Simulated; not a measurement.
# V_i (7-fold void) (+1) in a 64-atom cell of Li3VO4 (Pmn2_1), part 2 of 2

One charge state (+1) of a self-interstitial in Li3VO4 (Pmn2_1), run in a cell of 64 host atoms with 1 V put in.

Plane-wave PAW DFT, PBEsol; relaxation and single points of a defect supercell at fixed charge in a uniform background.

So far: The starting structure; Geometry, PBEsol.

## (3) Single point

Level of this step: plane-wave PAW DFT, PBEsol; single point of a charged defect supercell on the structure relaxed with PBEsol.

The relaxed structure is kept and the sampling changed to a 2×2×2 shifted mesh. This run also reports how far each state near the gap is spread, and the spin density at the nuclei.

The sampling is now a 2×2×2 shifted mesh.

qp1_M2.point/input.yaml

```yaml
crystal:
  checkpoint: "../qp1_M2.relax.run"
  host: checkpoint
total_charge: 1
basis:
  ecutwfc: 420
  xc_grid: 2
hamiltonian:
  xc: pbesol
kpoints:
  mp_grid: { grid: [2, 2, 2], shift: [0.5, 0.5, 0.5] }
magnetization:
  spin_polarized: true
  initial_magnetization: 2
  spin_locking: { lock_magnetization: hard }
scf:
  occupations: { method: fermi_dirac, width: 0.01 }
  max_iter: 80
output:
  forces: true
  eigenvalues: true
  charged_corrections:
    epsilon: [3.25, 3.13, 3.33]
    static_epsilon: [6.65, 6.29, 7.7]
    defect_position: [0.655866, 0.388351, 0.267515]
  eigenstates: { localisation: true }
  populations: true
  efg: {}
  band_densities: [{ bands: [v1, v1] }, { bands: [c1, c1] }]
  write_density: true
  write_potential: true
  volumetric_format: npy
  elf: true
checkpoint:
  read: "../qp1_M2.relax.run"
  write: "../qp1_M2.point.run"
  compress: false
  write_wavefunctions: false
  write_every: 100000
```

Started as:

```
dft run input.yaml --threads 4 --pin off --max-ram 7536MiB --backend cpu --events-out ev --progress --plain --runs-dir out
```

Numbers of over 12 decimals in the logs are rounded to 6 here.

Log:

```text
[...]
crystal.checkpoint: the structure is that of <dir>, a `relax` run, at its step 16: its result, under pbesol at a charge of 1 e; 65 atoms read, 0 with a starting moment; crystal.structure_sha256 for this input is
[...]
Crystal: 65 atoms, lattice volume = 670.475 Å³
Basis set: ecut = 420 eV, 13091 PW (Γ), exchange–correlation on 144×144×144 points (8 copies of the dense FFT grid, shifted against one another)
Bands: 256, of which v1, the nominal top of the filled ones, is band 190 counted from 1 (189 counted from 0)
Symmetry: 1 space group operations
[...]
k-points: 4 of 8 (time reversal used)
[...]
Stability of the state it starts from, as read at its close in the collinear treatment: not read negative (Ritz values of 1 − χ₀K, real part plus size of imaginary part, from 1.1 to 1.2, by its mixing steps under no symmetry); [...]
Starting moments: Σ|m| = 2 μB on 65 of 65 sites; this step starts from the density that it was given
[...]
iter 1 solved again at ethr=4.42e-7 eV; its pass at ethr=3.10e-3 eV (dr2=1.68e-3 eV) is discarded
[...]
SCF iter  10: F=-48862.628100 eV  HF=-48862.628100 eV  |F-HF|=8.80e-9  |Δ(HF+E_count)|=   1.10e-9  Δρ=1.08e-6 (↑9.93e-7 ↓1.08e-6)  dr2=2.46e-8  dr2_m=2.05e-9  M=2.000 μB ∫|m|=3.854 μB  ethr=2.63e-11  ⟨swp⟩=6.0  Hψ=8236  notcnv=0
SCF 1 converged in 10 iterations: F = -48862.628100 eV  dr2 = 2.46e-8
[...]
SCF converged after 10 iterations
[...]
Magnetization: 2.0000 μB (191.0000 up, 189.0000 down)
Absolute magnetization: 3.8599 μB (∫|ρ↑−ρ↓|, with the PAW one-centre terms)
[...]
Per-site moments (μB) at R_I (Å): [(0.000465371, 0.788355), (0.000310875, 0.794771), (5.3722888789224826e-5, 0.785931), [... 62 left out ...]
Free energy (F): -48862.628100 eV
[...]
Internal energy: -48862.628100 eV  (E = F + TS)
E sigma→0 (E₀):  -48862.628100 eV
Fermi energy:    7.173084 (↑ 7.087384, ↓ 7.173097) eV
[...]
--- Forces (eV/Å), atoms counted from 1 ---
  atom   1  Li     0.00167312     0.00442182     0.00005811
  atom   2  Li     0.00506877     0.00575309    -0.00151905
  [... 2 atoms left out ...]
  atom   5  Li     0.00328416    -0.00068643     0.01021428
  [... 3 atoms left out ...]
  atom   9  Li     0.00048543     0.00102321     0.00635735
  [... 13 atoms left out ...]
  atom  23  Li    -0.00063234    -0.00042165     0.00077619
  [... 12 atoms left out ...]
  atom  36  O     -0.00165080     0.00839375     0.00019568
  atom  37  O      0.00584352     0.00630550     0.01847597
  [... 5 atoms left out ...]
  atom  43  O      0.00193337     0.00279306     0.00001846
  [... 3 atoms left out ...]
  atom  47  O      0.00412732     0.00223662     0.00167358
  [... 3 atoms left out ...]
  atom  51  O     -0.00291077     0.00014329     0.00606353
  [... 8 atoms left out ...]
  atom  60  O      0.00056582     0.03352957    -0.02383096
  [... 4 atoms left out ...]
  atom  65  V     -0.00130601     0.00276407     0.01188973
  max |Σ_I F_I| component: 4.95e-5 eV/Å
--- PAW observables at the nuclei: V_zz in 10²¹ V/m², potentials from the cell's mean, atoms counted from 1 ---
  [... 8 lines on atoms farther from the defect left out ...]
  atom   5  Li V_zz =    -0.085823   η = 0.9548   by run symmetry: allowed
            electrostatic potential = -168.164936 V   contact ρ = 93.069757 e/Å³   contact ρ_s (e/Å³): all electrons -0.004639, valence -0.004507
  [... 6 lines on atoms farther from the defect left out ...]
  atom   9  Li V_zz =    +0.097048   η = 0.9391   by run symmetry: allowed
[...]
atom  23  Li V_zz =    -0.124297   η = 0.3379   by run symmetry: allowed
[...]
atom  36  O  V_zz =    +2.067735   η = 0.3307   by run symmetry: allowed
[...]
atom  37  O  V_zz =    -4.856079   η = 0.3547   by run symmetry: allowed
[...]
atom  43  O  V_zz =    -4.065790   η = 0.0598   by run symmetry: allowed
[...]
atom  47  O  V_zz =    +2.979356   η = 0.1432   by run symmetry: allowed
[...]
atom  51  O  V_zz =    +3.040792   η = 0.1565   by run symmetry: allowed
[...]
atom  60  O  V_zz =    +2.667839   η = 0.5420   by run symmetry: allowed
[...]
atom  65  V  V_zz =    +2.542987   η = 0.8101   by run symmetry: allowed
[...]
F Makov-Payne    = n/a  (the rows are of the electrons' constant alone; dft place-levels tells what screens the charge)
[...]
--- Band table (eV; the first three rows and the last of 8) ---
[...]
[... further k-points left out ...]
--- Löwdin populations: 65 sites ---
  site symbol       q [e]    m [muB]
     0     Li      2.2596    -0.0000
     1     Li      2.2620    -0.0001
  [... 2 atoms left out ...]
     4     Li      2.2621     0.0016
  [... 3 atoms left out ...]
     8     Li      2.2625    -0.0004
  [... 13 atoms left out ...]
    22     Li      2.2634     0.0021
  [... 12 atoms left out ...]
    35      O      6.8324     0.0286
    36      O      6.8748    -0.0006
  [... 5 atoms left out ...]
    42      O      6.8848    -0.0237
  [... 3 atoms left out ...]
    46      O      6.7820    -0.0340
  [... 3 atoms left out ...]
    50      O      6.7599    -0.0355
  [... 8 atoms left out ...]
    59      O      6.8289    -0.0150
  [... 4 atoms left out ...]
    64      V     11.9973     2.1740
  spilling = 0.006051 (of n_electrons = 380.000000)
--- Band densities, each state counted as filled ---
  window                                       electrons  max residual (eV)  cut levels
  bands: [v1, v1]                    1.000000 + 1.000000             1.3e-4           0
  bands: [c1, c1]                    1.000000 + 1.000000             8.9e-5           0
```

It took 1.8 min on 4 threads of Arm Neoverse V2, shared host; peak memory 3.8 GiB.

Under PBEsol at a 2×2×2 shifted mesh the largest force component on this structure is 0.11 eV/Å, so it isn't at rest in these settings.

From eigenstates.tsv, first k-point; energies on the run's zero. The participation number counts the atoms that a state is spread over, of 65; bands count from 0.

| spin | band | energy (eV) | occupation | participation | largest share on | share |
| --- | --- | --- | --- | --- | --- | --- |
| down | 183 | 3.326 | 1.00 | 21.9 | O44 | 0.11 |
| down | 184 | 3.349 | 1.00 | 24.7 | O61 | 0.11 |
| down | 185 | 3.394 | 1.00 | 20.1 | O48 | 0.09 |
| down | 186 | 3.443 | 1.00 | 15.2 | O61 | 0.13 |
| down | 187 | 3.631 | 1.00 | 4.7 | O43 | 0.32 |
| down | 188 | 6.968 | 1.00 | 2.3 | V28 | 0.64 |
| down | 189 | 7.369 | 0.00 | 7.4 | V28 | 0.29 |
| down | 190 | 7.540 | 0.00 | 9.1 | V26 | 0.26 |
| down | 191 | 7.569 | 0.00 | 10.6 | V29 | 0.19 |
| down | 192 | 7.584 | 0.00 | 6.8 | V26 | 0.34 |
| down | 193 | 7.614 | 0.00 | 7.3 | V30 | 0.28 |
| up | 185 | 3.390 | 1.00 | 20.3 | O48 | 0.10 |
| up | 186 | 3.438 | 1.00 | 15.7 | O61 | 0.13 |
| up | 187 | 3.652 | 1.00 | 4.6 | O43 | 0.35 |
| up | 188 | 6.395 | 1.00 | 3.0 | V65 | 0.56 |
| up | 189 | 6.715 | 1.00 | 2.6 | V65 | 0.61 |
| up | 190 | 6.743 | 1.00 | 2.6 | V65 | 0.61 |
| up | 191 | 7.442 | 0.00 | 2.7 | V26 | 0.60 |
| up | 192 | 7.519 | 0.00 | 5.9 | V26 | 0.37 |
| up | 193 | 7.577 | 0.00 | 8.5 | V30 | 0.26 |
| up | 194 | 7.592 | 0.00 | 9.1 | V32 | 0.20 |
| up | 195 | 7.611 | 0.00 | 6.7 | V30 | 0.31 |

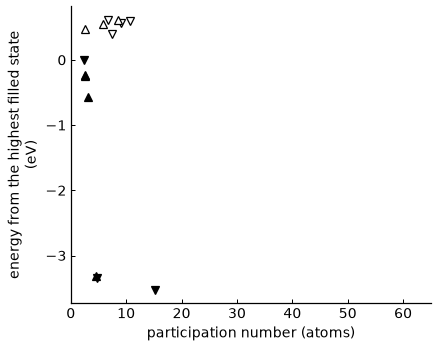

States next to the filling edge at the first k-point: energy against spread. Filled marks are occupied, open marks empty; triangles up and down are the spins.

Under PBEsol at the first k-point of a 2×2×2 shifted mesh, the highest filled state is spin down, spread over 2 of 65 atoms, and the lowest empty one, 0.40 eV above it, is spin down, spread over 7 of 65 atoms.

Löwdin populations of the atoms near the centre, and their excess over far atoms of the same element, which can also hold differences between inequivalent host sites (the log counts sites from 0):

```
atom  distance from the centre (Å)  electrons  excess
 V65                          0.22     11.997   0.313
 O47                          1.88      6.782  -0.026
 O37                          1.91      6.875   0.067
 O51                          1.92      6.760  -0.048
 O60                          2.23      6.829   0.021
 O43                          2.26      6.885   0.077
 O36                          2.39      6.832   0.025
Li23                          2.44      2.263   0.004
```

The largest moments in the atoms' spheres: V65 1.57, V28 -0.52, V32 0.13, V31 0.13, V26 0.08, O51 -0.03 μB.

Contact couplings A = (2/3) μ0 ge μB gN μN ρs / (2S h), for each element's most abundant magnetic isotope:

```csv
atom,isotope,distance from the centre (Å),contact spin density (e/Å³),A (MHz)
V65,51V,0.22,-1.67,-145.2
V28,51V,2.51,0.766,66.8
V32,51V,3.65,-0.189,-16.5
V31,51V,3.68,-0.177,-15.4
O51,17O,1.92,-0.175,7.9
O47,17O,1.88,-0.153,6.9
V26,51V,3.51,0.0302,2.6
O60,17O,2.23,0.0556,-2.5
Li9,7Li,2.48,-0.0174,-2.2
O58,17O,4.18,0.0420,-1.9
```

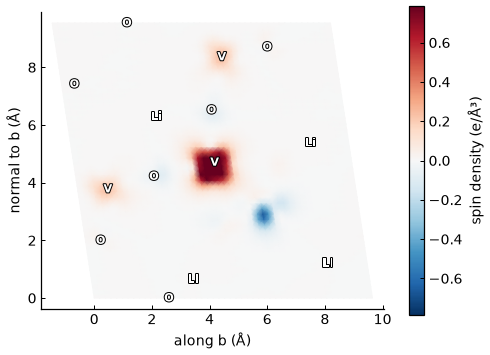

Spin density in the bc plane at fractional x = 0.656, through the centre, with atoms of Li and V and O within 0.45 Å of it.

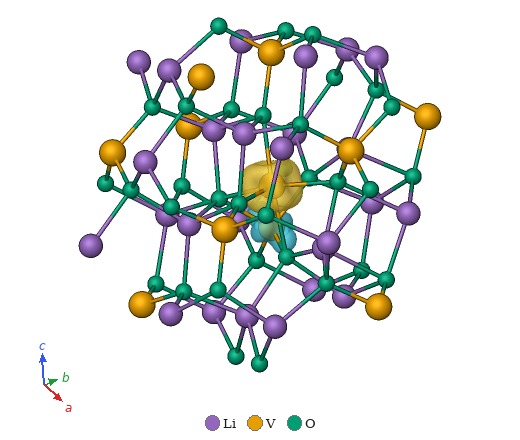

Surfaces of spin density = ±0.24 e/Å³, which hold about 50 % of the integral of its size. The two colours are the two signs. Atoms within 5.5 Å of the centre are drawn.

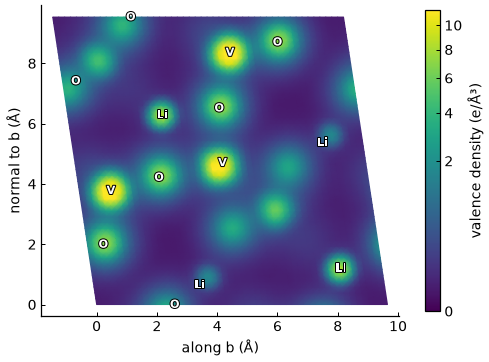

Valence density in the bc plane at fractional x = 0.656, through the centre, with atoms of Li and V and O within 0.45 Å of it. It is the smooth field of the valence electrons, not physical close to the nuclei. The colour scale is stretched toward low values.

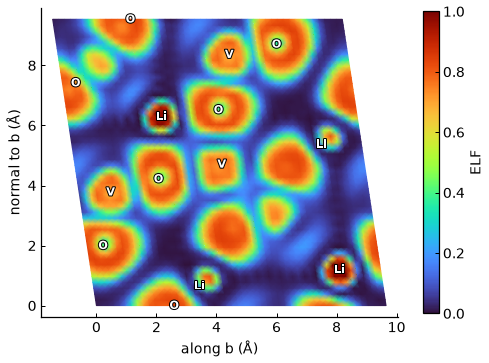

ELF in the bc plane at fractional x = 0.656, through the centre, with atoms of Li and V and O within 0.45 Å of it. It is the smooth field of the valence electrons, not physical close to the nuclei.

## (4) What came out

```yaml
charge: +1
total_moment: 2.00 μB, locked in the input
energy_gained_in_the_first_finished_relaxation_of_this_state_as_set_up: 5.01 eV, from the start as set up
largest_displacement_from_the_places_given_at_the_start: 0.79 Å
neighbours_of_v65: O 1.97, O 2.01, O 2.01, O 2.06, O 2.12, O 2.30 Å
highest_filled_state_at_the_first_k_point: spin down, spread over 2 of 65 atoms
lowest_empty_state_at_the_first_k_point: 0.40 eV above it, spin down, spread over 7 of 65 atoms
largest_moment_in_an_atom_s_sphere: 1.57 μB on V65
largest_contact_hyperfine_coupling: -145 MHz (51V, V65)
```

At charge +1 the cell relaxes by 5.01 eV from its start (a figure that depends in part on that start) in its first finished relaxation; after the last one (PBEsol) atoms stand up to 0.79 Å from the places given at the start; at the first k-point the highest filled state is spread over 2 of 65 atoms and the lowest empty one lies 0.40 eV above it. The energy fell by 5.012 eV from the randomly displaced start; against the sites as typed, Li15 ends farthest off, by 0.79 Å, once the mean shift is taken out. Limits: PBEsol makes the gap too small and tends to spread out bound carriers; force components of up to 0.11 eV/Å remain in a run at the final settings.

[Logs are printed without paths, hosts, clocks, repeated set-up lines and the standing remarks that a program may print on its own settings, such as how far it seeks lower states.]

[Hosts, paths, dates, database ids (printed as entryN), source tags and the programs' standing remarks are cut or masked in the printed files.]

[A defect's name tells the site on which it was built; relaxed atoms can leave that site.]

[For some hosts the program warned that the k-mesh of the response run may be too coarse for force constants and the static dielectric constant; such warnings are not shown here.]
